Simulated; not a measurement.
# Na₂WO₄: infrared and Raman lines

Na₂WO₄ (space group Fd3̄m, No. 227); a = 9.109 Å. Zone-centre modes computed with PBEsol by linear response, at the computed lattice constants. Each line is drawn with a width of 10 cm⁻¹, chosen for the plot; the lines are those of transverse modes, and the longitudinal ones of polar modes lie higher.

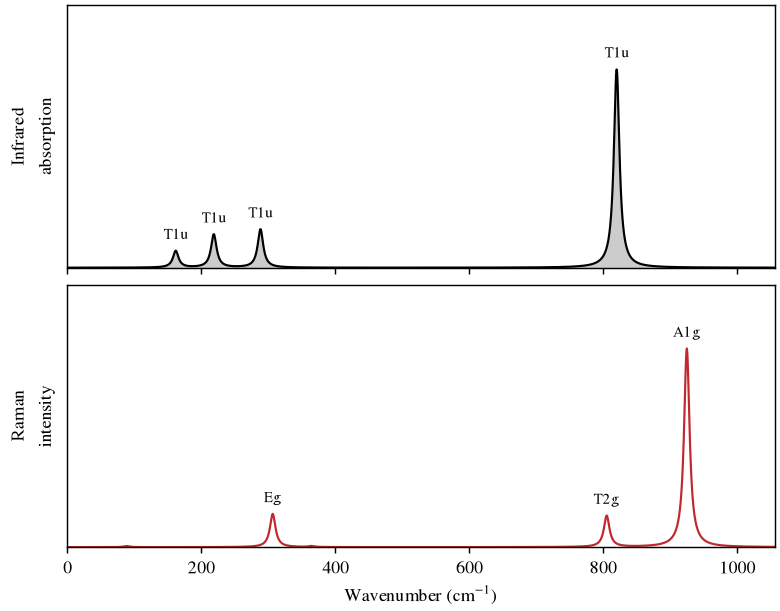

Of the 42 modes at the zone centre three are acoustic. The other 39 lie at 16 frequencies. The strongest infrared line is the T1u one at 820.2 cm⁻¹. The strongest Raman line is the A1g one at 925.0 cm⁻¹. The crystal has a centre of inversion, so no mode shows in both spectra. The vibrations raise the dielectric constant from 2.86 (electrons alone) to 6.10.

| frequency (cm⁻¹) | modes | symmetry | infrared (strongest = 100) | Raman (strongest = 100) |
| --- | --- | --- | --- | --- |
| 88.8 | 3 | T2g | 0 | 0.6 |
| 120.3 | 3 | T2u | 0 | 0 |
| 162.1 | 3 | T1u | 8.4 | 0 |
| 165.3 | 3 | T1g | 0 | 0 |
| 195.2 | 2 | Eu | 0 | 0 |
| 218.9 | 3 | T1u | 17 | 0 |
| 230.4 | 3 | T2u | 0 | 0 |
| 277.5 | 1 | A2u | 0 | 0 |
| 288.5 | 3 | T1u | 19 | 0 |
| 306.8 | 2 | Eg | 0 | 17 |
| 364.4 | 3 | T2g | 0 | 0.5 |
| 371.4 | 2 | Eu | 0 | 0 |
| 805.4 | 3 | T2g | 0 | 16 |
| 820.2 | 3 | T1u | 100 | 0 |
| 920.3 | 1 | A2u | 0 | 0 |
| 925.0 | 1 | A1g | 0 | 100 |

Cost of the run (DFPT phonons and Raman tensors, PBEsol, Na2WO4, 14 atoms, k-mesh 4×4×4, cutoff 420 eV): 15 s of wall time on 1 × NVIDIA GB200 with 16 threads of Arm Neoverse V2, shared host.
